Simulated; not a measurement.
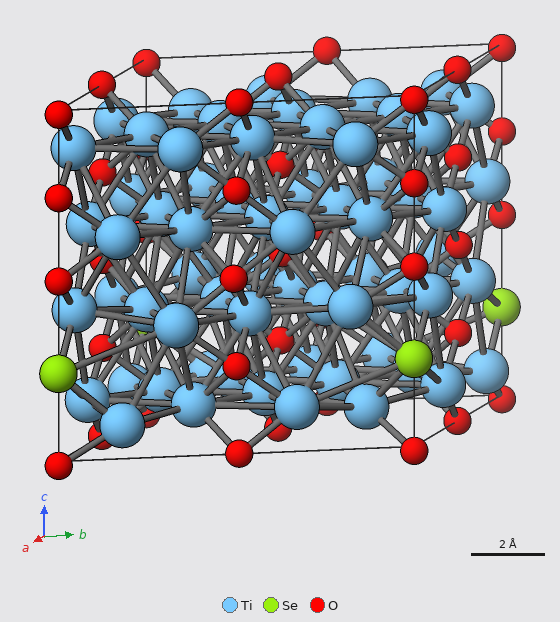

The structure (ball-and-stick view of the cell of the calculation, seen slightly off an axis).

# Single-point calculation, with input and output: Ti48SeO15 (part 1 of 3)

Ti48SeO15 (defect cell, 64 atoms in the cell), computed with DFT PBE, scalar-relativistic, plane waves, PAW, spin-polarised.

The structure derives from a Materials Project entry.

Output
```
Engine: dft, aarch64-unknown-linux-gnu
Pseudopotentials: kind: paw
Pseudopotential: Ti, paw, valence charge 12, recommended cutoff 420 eV (normal), Ti.paw
Pseudopotential: Se, paw, valence charge 16, recommended cutoff 420 eV (normal), Se.paw
Pseudopotential: O, paw, valence charge 6, recommended cutoff 420 eV (normal), O.paw
Functional definition: PBE
  parameter kappa = 0.804
  parameter beta = 0.06672455060314922
  exchange = pbe_x(kappa = kappa, mu = beta*pi^2/3)
  correlation = pbe_c(beta = beta)
Crystal: 64 atoms, lattice volume = 894.350 Å³
Basis set: ecut = 420 eV, 17385 PW (Γ), exchange–correlation on 144×144×144 points (8 copies of the dense FFT grid, shifted against one another)
Bands: 411, of which v1, the nominal top of the filled ones, is band 341 counted from 1 (340 counted from 0)
Symmetry: 1 space group operations
Space group: P1 (ITA 1), of the structure as read, at distance tolerance 9.6e-5 Å
Magnetic group: BNS 1.1 (UNI 1), of the structure as read, at distance tolerance 9.6e-5 Å
k-points: 5 of 9 (time reversal used)
Non-local potential: Ti, projectors of the file, l = 0: 3, l = 1: 2, l = 2: 3, l = 3: 1
Non-local potential: Se, projectors of the file, l = 0: 2, l = 1: 2, l = 2: 3, l = 3: 1
Non-local potential: O, projectors of the file, l = 0: 2, l = 1: 2, l = 2: 1
PAW form: soft (Blöchl's): semilocal exchange-correlation on the pseudo side does not see the compensation charge
PAW one-centre angular grid: Ti, 590 points (default); XC on 64 Gauss nodes
PAW one-centre angular grid: Se, 590 points (default); XC on 64 Gauss nodes
PAW one-centre angular grid: O, 110 points (default); XC on 64 Gauss nodes
Initial density: superposition of atomic densities (chi_scale 0.1, normalization cell, long waves kept (reshape's long-wave potential 0.05 eV rms))
Starting moments: Σ|m| = 1.4 μB on 7 of 64 sites
Initial wavefunctions: pseudopotential atomic-orbital guess
Functional: x = pbe(κ = 0.804, μ = 0.2195149727645171), c = pbe(β = 0.06672455060314922)
SCF iter   1: F=—  HF=-134060.666860 eV  |F-HF|=—  |Δ(HF+E_count)|=         —  Δρ=7.46e-2 (↑7.46e-2 ↓7.45e-2)  dr2=3.47e2  dr2_m=9.00e-2  M=0.142 μB ∫|m|=0.297 μB  β_m=0.30  ethr=3.10e-3  ⟨swp⟩=6.4  Hψ=17649  notcnv=0
Mixer restart at iter 1: flushing history
preconditioner: auto → Kerker (q_TF=auto, 2.608 Å⁻¹)  [metal: Δε(μ)=0.003 eV  Ē_g=5.267 eV  σ=0.050 eV  W_gap=0.03  n_scr=254 (ndim 8)  ℏωp=21.1 eV  f_vac=0.000  D(μ)=67.79/eV (n_scr^D=742)]
spin=Collinear: Kerker preconditioning applied to the charge; magnetization (m = ρ↑ − ρ↓) channel mixes plain (no charge-response kernel on spin).
SCF iter   2: F=—  HF=-134019.879773 eV  |F-HF|=—  |Δ(HF+E_count)|=    4.08e1  Δρ=2.53e-2 (↑2.52e-2 ↓2.53e-2)  dr2=7.06e1  dr2_m=4.59e-2  M=0.107 μB ∫|m|=0.279 μB  β_m=0.36  ethr=3.10e-3  ⟨swp⟩=3.2  Hψ=7888  notcnv=0  defer=450
SCF iter   3: F=—  HF=-134011.241373 eV  |F-HF|=—  |Δ(HF+E_count)|=    8.64e0  Δρ=1.51e-2 (↑1.51e-2 ↓1.51e-2)  dr2=2.79e1  dr2_m=1.42e-2  M=0.097 μB ∫|m|=0.244 μB  β_m=0.55  ethr=3.10e-3  ⟨swp⟩=2.5  Hψ=6293  notcnv=0  defer=444
SCF iter   4: F=—  HF=-134005.502990 eV  |F-HF|=—  |Δ(HF+E_count)|=    5.74e0  Δρ=1.38e-2 (↑1.38e-2 ↓1.38e-2)  dr2=1.49e1  dr2_m=3.38e-4  M=0.029 μB ∫|m|=0.116 μB  β_m=0.49  ethr=3.10e-3  ⟨swp⟩=3.0  Hψ=6536  notcnv=0  defer=412
SCF iter   5: F=—  HF=-134004.032953 eV  |F-HF|=—  |Δ(HF+E_count)|=    1.47e0  Δρ=5.79e-3 (↑5.79e-3 ↓5.76e-3)  dr2=1.87e0  dr2_m=1.17e-4  M=0.001 μB ∫|m|=0.064 μB  β_m=0.54  ethr=2.19e-3  ⟨swp⟩=3.0  Hψ=6026  notcnv=0  defer=436
SCF iter   6: F=—  HF=-134004.006075 eV  |F-HF|=—  |Δ(HF+E_count)|=   2.69e-2  Δρ=3.24e-3 (↑3.24e-3 ↓3.21e-3)  dr2=8.58e-1  dr2_m=5.71e-5  M=-0.004 μB ∫|m|=0.033 μB  β_m=0.49  ethr=2.74e-4  ⟨swp⟩=3.8  Hψ=5792  notcnv=0  defer=436
SCF iter   7: F=—  HF=-134003.971193 eV  |F-HF|=—  |Δ(HF+E_count)|=   3.49e-2  Δρ=1.27e-3 (↑1.27e-3 ↓1.26e-3)  dr2=9.34e-2  dr2_m=3.80e-5  M=-0.005 μB ∫|m|=0.023 μB  β_m=0.61  ethr=1.26e-4  ⟨swp⟩=2.0  Hψ=4970  notcnv=0  defer=436
SCF iter   8: F=—  HF=-134003.968074 eV  |F-HF|=—  |Δ(HF+E_count)|=   3.12e-3  Δρ=7.50e-4 (↑7.50e-4 ↓7.44e-4)  dr2=3.52e-2  dr2_m=2.06e-6  M=-0.001 μB ∫|m|=0.011 μB  β_m=0.56  ethr=1.37e-5  ⟨swp⟩=2.9  Hψ=6284  notcnv=0  defer=437
SCF iter   9: F=—  HF=-134003.965200 eV  |F-HF|=—  |Δ(HF+E_count)|=   2.87e-3  Δρ=3.62e-4 (↑3.62e-4 ↓3.60e-4)  dr2=1.06e-2  dr2_m=4.80e-7  M=-0.000 μB ∫|m|=0.008 μB  β_m=0.55  ethr=5.15e-6  ⟨swp⟩=2.0  Hψ=5383  notcnv=0  defer=436
SCF iter  10: F=—  HF=-134003.966757 eV  |F-HF|=—  |Δ(HF+E_count)|=   1.56e-3  Δρ=1.74e-4 (↑1.73e-4 ↓1.74e-4)  dr2=1.60e-3  dr2_m=1.49e-7  M=-0.000 μB ∫|m|=0.007 μB  β_m=0.60  ethr=1.56e-6  ⟨swp⟩=2.0  Hψ=4204  notcnv=0  defer=436
SCF iter  11: F=—  HF=-134003.967614 eV  |F-HF|=—  |Δ(HF+E_count)|=   8.57e-4  Δρ=9.96e-5 (↑9.96e-5 ↓9.89e-5)  dr2=8.27e-4  dr2_m=1.04e-7  M=-0.000 μB ∫|m|=0.004 μB  β_m=0.56  ethr=2.35e-7  ⟨swp⟩=2.0  Hψ=5564  notcnv=0  defer=436
SCF iter  12: F=—  HF=-134003.967632 eV  |F-HF|=—  |Δ(HF+E_count)|=   1.84e-5  Δρ=6.06e-5 (↑5.99e-5 ↓6.06e-5)  dr2=2.77e-4  dr2_m=6.78e-8  M=-0.000 μB ∫|m|=0.003 μB  β_m=0.51  ethr=1.21e-7  ⟨swp⟩=2.0  Hψ=4838  notcnv=0  defer=436
SCF iter  13: F=—  HF=-134003.967618 eV  |F-HF|=—  |Δ(HF+E_count)|=   1.42e-5  Δρ=2.95e-5 (↑2.85e-5 ↓2.95e-5)  dr2=7.38e-5  dr2_m=4.29e-8  M=-0.000 μB ∫|m|=0.003 μB  β_m=0.53  ethr=4.06e-8  ⟨swp⟩=2.0  Hψ=4590  notcnv=0  defer=436
SCF iter  14: F=—  HF=-134003.967594 eV  |F-HF|=—  |Δ(HF+E_count)|=   2.37e-5  Δρ=2.08e-5 (↑2.08e-5 ↓1.99e-5)  dr2=4.21e-5  dr2_m=2.17e-8  M=-0.000 μB ∫|m|=0.002 μB  β_m=0.45  ethr=1.08e-8  ⟨swp⟩=2.0  Hψ=4798  notcnv=0  defer=436
SCF iter  15: F=—  HF=-134003.967593 eV  |F-HF|=—  |Δ(HF+E_count)|=   1.47e-6  Δρ=9.20e-6 (↑9.20e-6 ↓8.75e-6)  dr2=6.63e-6  dr2_m=1.05e-8  M=-0.000 μB ∫|m|=0.001 μB  β_m=0.43  ethr=6.18e-9  ⟨swp⟩=2.0  Hψ=4760  notcnv=0  defer=436
SCF iter  16: F=—  HF=-134003.967593 eV  |F-HF|=—  |Δ(HF+E_count)|=   7.63e-8  Δρ=4.77e-6 (↑4.77e-6 ↓3.87e-6)  dr2=1.15e-6  dr2_m=7.49e-9  M=-0.000 μB ∫|m|=0.001 μB  β_m=0.57  ethr=9.72e-10  ⟨swp⟩=2.0  Hψ=4587  notcnv=0  defer=436
SCF iter  17: F=—  HF=-134003.967593 eV  |F-HF|=—  |Δ(HF+E_count)|=   2.13e-7  Δρ=3.27e-6 (↑3.27e-6 ↓3.14e-6)  dr2=7.44e-7  dr2_m=3.08e-9  M=-0.000 μB ∫|m|=0.001 μB  β_m=0.50  ethr=1.69e-10  ⟨swp⟩=2.0  Hψ=5264  notcnv=0  defer=436
SCF iter  18: F=—  HF=-134003.967593 eV  |F-HF|=—  |Δ(HF+E_count)|=   3.89e-8  Δρ=2.56e-6 (↑2.39e-6 ↓2.56e-6)  dr2=4.56e-7  dr2_m=1.14e-9  M=-0.000 μB ∫|m|=0.001 μB  β_m=0.41  ethr=1.09e-10  ⟨swp⟩=2.0  Hψ=4902  notcnv=0  defer=436
SCF iter  19: F=—  HF=-134003.967593 eV  |F-HF|=—  |Δ(HF+E_count)|=   2.71e-8  Δρ=1.38e-6 (↑9.83e-7 ↓1.38e-6)  dr2=1.54e-7  dr2_m=6.95e-10  M=-0.000 μB ∫|m|=0.000 μB  β_m=0.67  ethr=6.68e-11  ⟨swp⟩=2.0  Hψ=4568  notcnv=0  defer=436
SCF iter  20: F=-134003.967593 eV  HF=-134003.967593 eV  |F-HF|=5.18e-8  |Δ(HF+E_count)|=   5.18e-9  Δρ=7.86e-7 (↑5.70e-7 ↓7.86e-7)  dr2=5.50e-8  dr2_m=2.31e-10  M=-0.000 μB ∫|m|=0.000 μB  ethr=1.47e-11  ⟨swp⟩=14.8  Hψ=17956  notcnv=0
SCF 1 converged in 20 iterations: F = -134003.967593 eV  dr2 = 5.50e-8
  greatest PAW one-centre occupation: 1.000 electrons in one spin orbital (limit 2), on the Se atom at site 48 (counted from 0), in its partial waves of l = 2
```

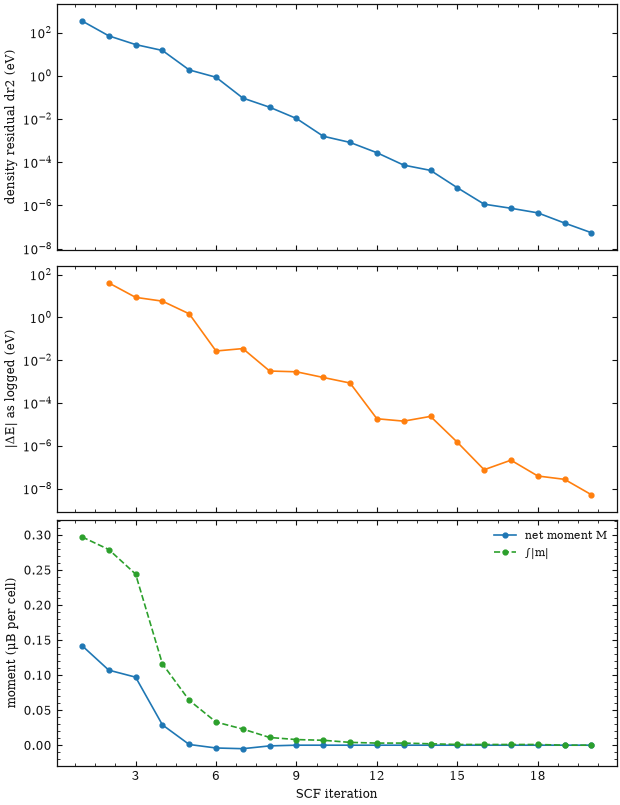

Convergence of the self-consistent field: density residual dr2, size of the energy change and magnetic moment against the SCF iteration. The residual falls at every step. The net moment goes from 0.1 to 0.0 μB per cell, and ∫|m| falls to zero.

```
WARN: the starting moments were not kept: the SCF closed with an absolute magnetisation of 2.7e-4 μB, where they sum to 1.4 μB in size (7 sites). That is at most 0.1 of that sum. Measured as dr2_m measures the in/out step, that magnetisation stands 9.2e-10 eV from none, at or under the dr2_threshold of 1.0e-7 eV: it is no larger than a step whose dr2_m would equal this threshold. The system may hold no moment; this SCF shows only that its start led to no more than that. To try another start: raise the starting moments (crystal.atoms[].spin, magnetization.per_species, magnetization.initial_magnetization, or on a non-collinear deck that types none of these the spinor_matrix: blocks that start its atoms; where the total moment is fixed, keep their sum and leave initial_magnetization as it is; typed ones take the place of any that the run laid by itself, positive ones on a crystal's lanthanoids without a Hubbard term where scf.initial_density.shell_occupations: [] is typed) or, if the notice of its spin-set hold's release reads "site moments contracting" or "site moments show no strong build", lengthen the hold (scf.mixing.spin_hold: { on: { confirm: 4 } }). Each may lead to a state that holds a moment. A second SCF, from the converged charge density, with the starting moments and any scf.initial_density.shell_occupations laid on it anew, would have followed, and was not run: the deck does not ask for one (magnetization.retry_lost_moments is false, the default). To let it run, set magnetization.retry_lost_moments: true and run the deck again, where that key's refused combinations let it; where memory then withholds it, that run's warning says so.
SCF converged after 20 iterations
Magnetization: -0.0000 μB (341.0000 up, 341.0000 down)
Absolute magnetization: 0.0003 μB (∫|ρ↑−ρ↓|, with the PAW one-centre terms)
Spin contamination: 0.0000 ħ² per cell (⟨S²⟩ above its minimum at these occupations)
Per-site moments (μB) at R_I (Å): [(-4.1279087209059856e-7, 0.8551525275321213), (2.326428027083754e-6, 0.836511082456804), (7.784481072653808e-6, 0.8733414713206916), (-4.48136303504137e-6, 0.8484271363208481), (-3.1115611477965906e-6, 0.8570568750311769), (-2.1653773691644362e-6, 0.8574263736807747), (-3.3460564490112553e-6, 0.8570805241087075), (-2.1361637739526768e-6, 0.8573824980124005), (8.882869806641413e-6, 0.873403893026923), (-4.170602167855118e-6, 0.849074691262433), (-8.254673703929875e-7, 0.8555053589686259), (2.37756315166529e-6, 0.8360227592883445), (-2.6045282985624284e-6, 0.8568722137317668), (-1.4651197758233137e-6, 0.8570469548550479), (-2.664158773675044e-6, 0.8570808586888395), (-1.610088198061666e-6, 0.8568814802034569), (-5.890212690795781e-7, 0.8554658254238922), (2.471291181333063e-6, 0.8360600774183429), (-2.653315912964356e-6, 0.8571442629081161), (-1.4859222257172782e-6, 0.8570124106027603), (9.164740307453888e-6, 0.8734237660846915), (-4.083064041054364e-6, 0.8490788041738714), (-2.2508855340567886e-6, 0.8569261541232637), (-1.4564070350707806e-6, 0.8569033604447213), (-9.084458446564176e-7, 0.8553514997951578), (2.4624623072246813e-6, 0.8362320166654607), (-2.782542087400472e-6, 0.857002482416333), (-1.646408499105102e-6, 0.8571481198478617), (-3.4120475161544206e-6, 0.8570462361591693), (-1.997048291630889e-6, 0.857082271991128), (8.501011583591674e-6, 0.8728703387746292), (-4.128439770059306e-6, 0.8487462660233971), (8.460295677000784e-6, 0.8731562656430009), (-4.274544512838436e-6, 0.8487935552011905), (-2.8650909931523403e-6, 0.8570377398490014), (-1.7683623700520853e-6, 0.857262911849324), (-3.401794387868838e-6, 0.8570546897042686), (-1.9716031342672635e-6, 0.8569807522488299), (-9.151515210205851e-7, 0.8552756842792735), (2.454369512133133e-6, 0.8361372709249986), (8.059798027081092e-6, 0.873579082608645), (-4.535794307815185e-6, 0.8484633017615516), (-3.243820211447679e-6, 0.8570097324038782), (-2.1686998127729767e-6, 0.8573636310822662), (-5.035014399892709e-7, 0.8551712692152682), (2.306452048010788e-6, 0.8364206629566272), (-3.091190994995888e-6, 0.8569954250879623), (-2.119790109769581e-6, 0.8575622596077198), (-7.735700708654356e-7, 0.9835034875221607), (1.1878507856298649e-7, 0.8484271363208481), (1.6500224580661772e-7, 0.8569261541232637), (-7.24986548640393e-8, 0.8360227592883445), (1.7029913900230913e-7, 0.8568722137317668), (-7.627855402856723e-8, 0.8360600774183429), (1.6349219486966883e-7, 0.8569954250879623), (-7.411031662580275e-8, 0.8361372709249986), (-1.7704560951283625e-7, 0.8515641154331498), (-1.7915366000989313e-7, 0.8516355765295391), (8.876942133740966e-8, 0.8555053589686259), (6.648633850175928e-8, 0.8551525275321213), (7.119823949225998e-8, 0.8551712692152682), (8.642711968708903e-8, 0.8554658254238922), (7.607063402085131e-8, 0.8553514997951578), (7.727517797366674e-8, 0.8552756842792735)]
Free energy (F): -134003.967593 eV
Harris-Foulkes:  -134003.967593 eV  (|F-HF|=5.18e-8)
Internal energy: -134003.891727 eV  (E = F + TS)
E sigma→0 (E₀):  -134003.929660 eV
Entropy (-TS):   -0.075866 eV (-1.185 meV/atom)
Fermi energy:    14.303600 eV
--- Per-component energies (eV) ---
  E_band       = -7413.689112
  E_kinetic    = 15886.858187
  E_local      = -46706.934751  (includes V_loc(G=0)·N_el)
  E_nonlocal   = 496.139828
  E_hartree    = 19411.689768
  E_xc         = -5917.414069
  E_vxc        = -7404.079071  (∫ρ·V_xc dr)
  E_paw        = -54564.316852  (= ΣΔE_a)
  E_vpaw       = -8509.090725  (= ΣTr[D̂ρ^β])
  E_aug_tail   = 0.041330  (compensation charges beyond the density's cutoff)
  E_ewald      = -62609.955169
  E_smearing   = -0.075866  (= −TS)
  E_closure    = 0.000000  (closes the sum)
  Σ components = -134003.967593   (vs F -134003.967593, Δ=0.00e0)
```

Run time: the run behind this (64 atoms in its input) took 13 min on 8 threads of Arm Neoverse N1, with a peak memory of 9.9 GiB. The command was `dft run input.yaml --threads 8 --pin off --max-ram 16384MiB --backend cpu --events-out ev --progress --plain --runs-dir out`. The host was shared with other jobs. The program was a development build.
